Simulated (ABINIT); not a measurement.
## Positron calculation, with input and output: LaAg (part 1 of 2)

The run: positron calculation of LaAg (Pm-3m, 2 atoms in the cell). Method and program: Kohn-Sham DFT of a periodic cell, WC, JTH PAW PBE v2.0, no spin polarisation (ABINIT 10.8.3).

The structure derives from an entry of the Crystallography Open Database.

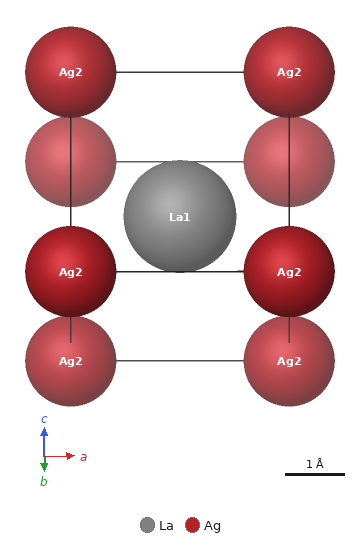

**Figure 1.** The input geometry (spheres-only view of the cell of the calculation, seen at an oblique angle; atoms are numbered from 1 in the order of the input).

## Input file
```
# Datasets
ndtset 2

# Pseudopotentials
pp_dirpath "./"
pseudos "La.GGA_PBE-JTH.xml, Ag.GGA_PBE-JTH.xml"

# Structure
acell 7.1111217801 7.1111217801 7.1111217801
rprim
     1.0000000000     0.0000000000     0.0000000000
     0.0000000000     1.0000000000     0.0000000000
     0.0000000000     0.0000000000     1.0000000000
ntypat 2
znucl 57 47
natom 2
typat 1 2
chkprim 0
chksymtnons 0
tolsym 1.0e-6
xred
            1/2            1/2            1/2
            0.0            0.0            0.0

# Plane-wave basis
ecut 20.0
pawecutdg 40.0
ecutsm 0.5

# Exchange and correlation
ixc 23

# SCF cycle
nstep 80

# Output
iomode 3
prteig 0
prtebands 0
prtwf 0

# Dataset 1: electrons
kptopt1 1
ngkpt1 5 5 5
nshiftk1 1
shiftk1 0.0 0.0 0.0
nband1 18
occopt1 4
tsmear1 0.2 eV
tolvrs1 1.0e-10
prtden1 1

# Dataset 2: positron in the electrons' density
positron2 1
ixcpositron2 11
getden2 1
kptopt2 0
nkpt2 1
kpt2 0.0 0.0 0.0
nband2 1
occopt2 2
occ2 1.0
posocc2 1.0
toldfe2 1.0e-7
nline2 10
nnsclo2 2
optforces2 0
optstress2 0
prtden2 0
```

Launched with:
```bash
abinit run.abi > log 2>&1
```

## Log
```
.Version 10.8.3 of ABINIT
 DATASET    1 : space group Pm -3 m (#221); Bravais cP (primitive cubic)
================================================================================
 Values of the parameters that define the memory need for DATASET  1.
     intxc =       0    ionmov =       0      iscf =      17    lmnmax =      32
     lnmax =       8     mgfft =      30  mpssoang =       4    mqgrid =    3001
     natom =       2  nloc_mem =       2    nspden =       1   nspinor =       1
    nsppol =       1      nsym =      48    n1xccc =       1    ntypat =       2
    occopt =       4   xclevel =       2
       mpw =        1547          nfft =       27000          nkpt =          10
 PAW method is used; the additional fine FFT grid is defined by:
   mgfftf=        45    nfftf =     91125
================================================================================
================================================================================

 DATASET    2 : space group Pm -3 m (#221); Bravais cP (primitive cubic)
================================================================================
 Values of the parameters that define the memory need for DATASET  2.
     intxc =       0    ionmov =       0      iscf =      17    lmnmax =      32
     lnmax =       8     mgfft =      30  mpssoang =       4    mqgrid =    3001
     natom =       2  nloc_mem =       2    nspden =       1   nspinor =       1
    nsppol =       1      nsym =      48    n1xccc =       1    ntypat =       2
    occopt =       2   xclevel =       2
       mpw =         776          nfft =       27000          nkpt =           1
 PAW method is used; the additional fine FFT grid is defined by:
   mgfftf=        45    nfftf =     91125
================================================================================
================================================================================

--------------------------------------------------------------------------------
------------- Echo of variables that govern the present computation ------------
--------------------------------------------------------------------------------
 -outvars: echo values of preprocessed input variables --------
            acell      7.1111217801E+00  7.1111217801E+00  7.1111217801E+00 Bohr
              amu      1.38905500E+02  1.07868200E+02
          chkprim           0
      chksymtnons           0
             ecut      2.00000000E+01 Hartree
           ecutsm      5.00000000E-01 Hartree
           getden1          0
           getden2          1
              ixc          23
      ixcpositron1          1
      ixcpositron2         11
           jdtset        1    2
           kptopt1          1
           kptopt2          0
         kptrlatt        5    0    0      0    5    0      0    0    5
          kptrlen1     3.55556089E+01
          kptrlen2     3.00000000E+01
            natom           2
            nband1         18
            nband2          1
           ndtset           2
            ngfft          30      30      30
          ngfftdg          45      45      45
             nkpt1         10
             nkpt2          1
            nline1          4
            nline2         10
           nnsclo1          0
           nnsclo2          2
            nstep          80
             nsym          48
           ntypat           2
           occopt1          4
           occopt2          2
        optforces1          2
        optforces2          0
        optstress1          1
        optstress2          0
        pawecutdg      4.00000000E+01 Hartree
         positron1          0
         positron2          1
           prtden1          1
           prtden2          0
        prtebands           0
           prteig           0
            prtwf           0
           shiftk1     0.00000000E+00  0.00000000E+00  0.00000000E+00
           shiftk2     5.00000000E-01  5.00000000E-01  5.00000000E-01
          spgroup         221
           toldfe1     0.00000000E+00 Hartree
           toldfe2     1.00000000E-07 Hartree
           tolsym      1.00000000E-06
           tolvrs1     1.00000000E-10
           tolvrs2     0.00000000E+00
           tsmear1     7.34986444E-03 Hartree
           tsmear2     1.00000000E-02 Hartree
            typat      1  2
           useylm           1
           xangst      1.8815217937E+00  1.8815217937E+00  1.8815217937E+00
                       0.0000000000E+00  0.0000000000E+00  0.0000000000E+00
            xcart      3.5555608901E+00  3.5555608901E+00  3.5555608901E+00
                       0.0000000000E+00  0.0000000000E+00  0.0000000000E+00
             xred      5.0000000000E-01  5.0000000000E-01  5.0000000000E-01
                       0.0000000000E+00  0.0000000000E+00  0.0000000000E+00
            znucl       57.00000   47.00000

================================================================================

 chkinp: Checking input parameters for consistency, jdtset=   1.

 chkinp: Checking input parameters for consistency, jdtset=   2.

================================================================================
== DATASET  1 ==================================================================

--- !DatasetInfo
iteration_state: {dtset: 1, }
dimensions: {natom: 2, nkpt: 10, mband: 18, nsppol: 1, nspinor: 1, nspden: 1, mpw: 1547, }
cutoff_energies: {ecut:  20.0, pawecutdg:  40.0, }
electrons: {nelect:   2.20000000E+01, charge:   0.00000000E+00, occopt:   4.00000000E+00, tsmear:   7.34986444E-03, }
meta: {optdriver: 0, ionmov: 0, optcell: 0, iscf: 17, paral_kgb: 0, }
...

 Exchange-correlation functional for the present dataset will be:
  GGA: Wu Cohen functional - ixc=23
  Z. Wu and R. E. Cohen, PRB 73, 235116 (2006)

 Real(R)+Recip(G) space primitive vectors, cartesian coordinates (Bohr,Bohr^-1):
 R(1)=  7.1111218  0.0000000  0.0000000  G(1)=  0.1406248  0.0000000  0.0000000
 R(2)=  0.0000000  7.1111218  0.0000000  G(2)=  0.0000000  0.1406248  0.0000000
 R(3)=  0.0000000  0.0000000  7.1111218  G(3)=  0.0000000  0.0000000  0.1406248
 Unit cell volume ucvol=  3.5959558E+02 bohr^3
 Angles (23,13,12)=  9.00000000E+01  9.00000000E+01  9.00000000E+01 degrees

 Coarse grid specifications (used for wave-functions):

 getcut: wavevector=  0.0000  0.0000  0.0000  ngfft=  30  30  30
         ecut(hartree)=     20.000   => boxcut(ratio)=   2.09557

 Fine grid specifications (used for densities):

 getcut: wavevector=  0.0000  0.0000  0.0000  ngfft=  45  45  45
         ecut(hartree)=     40.000   => boxcut(ratio)=   2.17330

--- Pseudopotential description ------------------------------------------------
- pspini: atom type   1  psp file is ./La.GGA_PBE-JTH.xml
 Pseudopotential format is: paw10
 basis_size (lnmax)=  8 (lmn_size= 32), orbitals=   0   0   1   1   2   2   3   3
 Spheres core radius: rc_sph= 2.51647158
 Shapefunction is SIN type: shapef(r)=[sin(pi*r/rshp)/(pi*r/rshp)]**2
 Radius for shape functions =  1.95079210
 Compensation charge density is not taken into account in XC energy/potential

- pspini: atom type   2  psp file is ./Ag.GGA_PBE-JTH.xml
 Pseudopotential format is: paw10
 basis_size (lnmax)=  6 (lmn_size= 18), orbitals=   0   0   1   1   2   2
 Spheres core radius: rc_sph= 2.51516130
 Shapefunction is BESSEL type: shapef(r,l)=aa(1,l)*jl(q(1,l)*r)+aa(2,l)*jl(q(2,l)*r)
 Radius for shape functions =  2.20290272
 Compensation charge density is not taken into account in XC energy/potential

   2.28775196E+03                                ecore*ucvol(ha*bohr**3)
--------------------------------------------------------------------------------

================================================================================

--- !BeginCycle
iteration_state: {dtset: 1, }
solver: {iscf: 17, nstep: 80, nline: 4, wfoptalg: 10, }
tolerances: {tolvrs: 1.00E-10, }
...

     iter   Etot(hartree)      deltaE(h)  residm     nres2
 ETOT  1  -70.205279325597    -7.021E+01 1.942E-01 1.910E+01
 ETOT  2  -70.374481470767    -1.692E-01 1.082E-02 1.132E+01
 ETOT  3  -70.313834531626     6.065E-02 2.375E-03 4.989E-01
 ETOT  4  -70.312234860411     1.600E-03 1.198E-03 6.476E-02
 ETOT  5  -70.312210129390     2.473E-05 8.324E-04 1.033E-02
 ETOT  6  -70.312175979808     3.415E-05 3.656E-04 2.672E-04
 ETOT  7  -70.312176447434    -4.676E-07 4.079E-04 1.166E-05
 ETOT  8  -70.312176544694    -9.726E-08 3.606E-04 9.475E-06
 ETOT  9  -70.312176489349     5.535E-08 3.057E-04 7.184E-07
 ETOT 10  -70.312176487582     1.767E-09 2.014E-04 1.746E-07
 ETOT 11  -70.312176487123     4.590E-10 1.629E-04 3.590E-09
 ETOT 12  -70.312176487144    -2.123E-11 8.469E-05 2.871E-09
 ETOT 13  -70.312176487136     7.873E-12 9.003E-05 6.222E-10
 ETOT 14  -70.312176487134     2.089E-12 3.892E-05 8.420E-11

 At SCF step   14       nres2   =  8.42E-11 < tolvrs=  1.00E-10 =>converged.

 Cartesian components of stress tensor (hartree/bohr^3)
  sigma(1 1)=  2.95037072E-07  sigma(3 2)=  0.00000000E+00
  sigma(2 2)=  2.95037072E-07  sigma(3 1)=  0.00000000E+00
  sigma(3 3)=  2.95037072E-07  sigma(2 1)=  0.00000000E+00

--- !ResultsGS
iteration_state: {dtset: 1, }
comment   : Summary of ground state results
lattice_vectors:
- [  7.1111218,   0.0000000,   0.0000000, ]
- [  0.0000000,   7.1111218,   0.0000000, ]
- [  0.0000000,   0.0000000,   7.1111218, ]
lattice_lengths: [   7.11112,    7.11112,    7.11112, ]
lattice_angles: [ 90.000,  90.000,  90.000, ] # degrees, (23, 13, 12)
lattice_volume:   3.5959558E+02
convergence: {deltae:  2.089E-12, res2:  8.420E-11, residm:  3.892E-05, diffor: null, }
etotal    :  -7.03121765E+01
entropy   :   0.00000000E+00
fermie    :   1.57743799E-01
cartesian_stress_tensor: # hartree/bohr^3
- [  2.95037072E-07,   0.00000000E+00,   0.00000000E+00, ]
- [  0.00000000E+00,   2.95037072E-07,   0.00000000E+00, ]
- [  0.00000000E+00,   0.00000000E+00,   2.95037072E-07, ]
pressure_GPa:  -8.6803E-03
xred      :
- [  5.0000E-01,   5.0000E-01,   5.0000E-01, La]
- [  0.0000E+00,   0.0000E+00,   0.0000E+00, Ag]
cartesian_forces: # hartree/bohr
- [ -0.00000000E+00,  -0.00000000E+00,  -0.00000000E+00, ]
- [ -0.00000000E+00,  -0.00000000E+00,  -0.00000000E+00, ]
force_length_stats: {min:   0.00000000E+00, max:   0.00000000E+00, mean:   0.00000000E+00, }
...

 Integrated electronic density in atomic spheres:
 ------------------------------------------------
 Atom  Sphere_radius  Integrated_density
    1        2.51647          7.89790615
    2        2.51516          9.82885408

================================================================================

 ----iterations are completed or convergence reached----
```

Run time: the ABINIT run behind this (2 atoms in its input) took 15 s (wall time) on one thread of Arm Neoverse V1. The host was shared with other jobs, which can slow a run.
